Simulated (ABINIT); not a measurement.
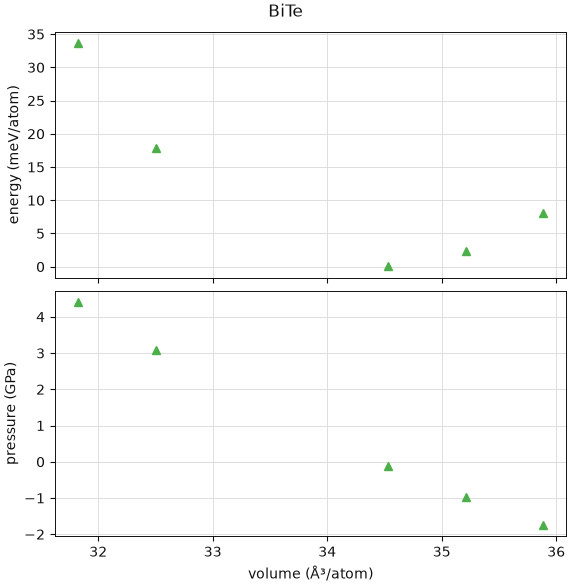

The picture above shows the energy and pressure against volume for BiTe, space group Fm-3m (No. 225).

Structure:
```yaml
crystal:
  lattice:
    - [0.00000, 3.23500, 3.23500]
    - [3.23500, 0.00000, 3.23500]
    - [3.23500, 3.23500, 0.00000]
  atoms:
    - { symbol: Bi, position: [0.00000, 0.00000, 0.00000] }
    - { symbol: Te, position: [0.50000, 0.50000, 0.50000] }
```

Calculation (ABINIT 10.8.3): plane-wave DFT, no spin polarisation; energies at scaled volumes of the given cell, shape and fractions fixed, counted from the fit's minimum, third-order Birch-Murnaghan fit. Level: PBE.

| setting | value |
| --- | --- |
| k mesh | 7×7×7 |
| occupations | Fermi–Dirac |
| smearing width | 0.05 eV |
| potentials | JTH PAW PBE v2.0 |
| wave cutoff | 598.7 eV |
| program settings | ecut fine grid 1197.3 eV |

The points at volume 33.18 Å³/atom and 33.85 Å³/atom are left out of the plot. What values does the calculation give there?

```csv
volume (Å³/atom),energy (meV/atom),pressure (GPa)
33.18,7.30,1.90
33.85,1.53,0.83
```

Note: pressures at fixed basis lie under the slope of the energies; spin-orbit coupling left out, heavy elements.

The PBE equation of state behind this (2 atoms in its input) took 2.3 min (wall time) on one thread of Arm Neoverse V2. Command: `abinit run.abi > log 2>&1`. The host was shared, so the time is rough.
